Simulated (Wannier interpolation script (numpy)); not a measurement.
# The intrinsic spin Hall effect of CaPd

CaPd in the cubic space group Pm3̄m; a = 3.506 Å. The sum runs over 72 × 72 × 72 k-points of a Wannier model, built from a PBEsol run with spin–orbit coupling in the unnamed code on 4 × 4 × 4 points, with Fermi occupations at 100 K. Here σ^z_xy means spin along z carried along x by a field along y, in units of (ħ/e) S/cm; papers that use ħ/2e print twice the number. In this cubic crystal one number holds for every such set of perpendicular axes, up to the sign.

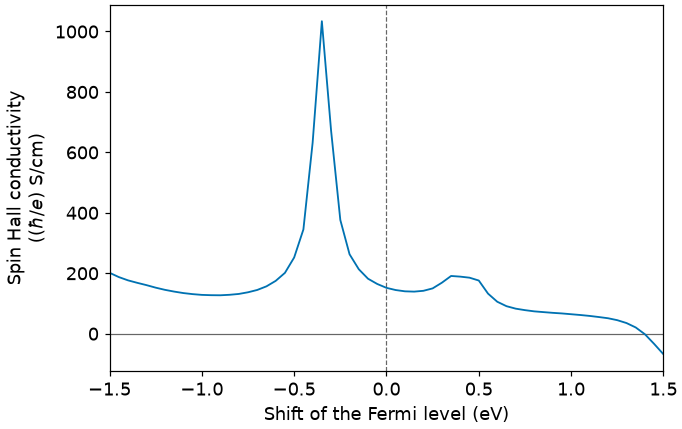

**What spin Hall conductivity does the plot give for the neutral crystal?** 151 (ħ/e) S/cm.

**Does the sign change within the plot, and where?** Yes, at about +1.40 eV.

**Would a small change of filling matter?** Somewhat: within ±0.1 eV the value runs from 140 to 182 (ħ/e) S/cm.

Other potentials or Wannier functions can move such values by a tenth or more. Small kinks in the curve can come from the finite mesh. Moving along the axis means filling or emptying the same bands, so it only hints at what an alloy would do. The sum holds the intrinsic contribution only, without scattering. Whether CaPd takes this structure at room conditions isn't tested here.

Unless a measurement is named, the values are calculated.

Measured cost: 53 s on 2 threads of Arm Neoverse V2, shared host (Wannier interpolation script, sums over meshes up to 72×72×72, PBEsol, spin-orbit, CaPd, 2 atoms, k-mesh 4×4×4, cutoff 420 eV). The earlier runs whose files it reads are not counted.
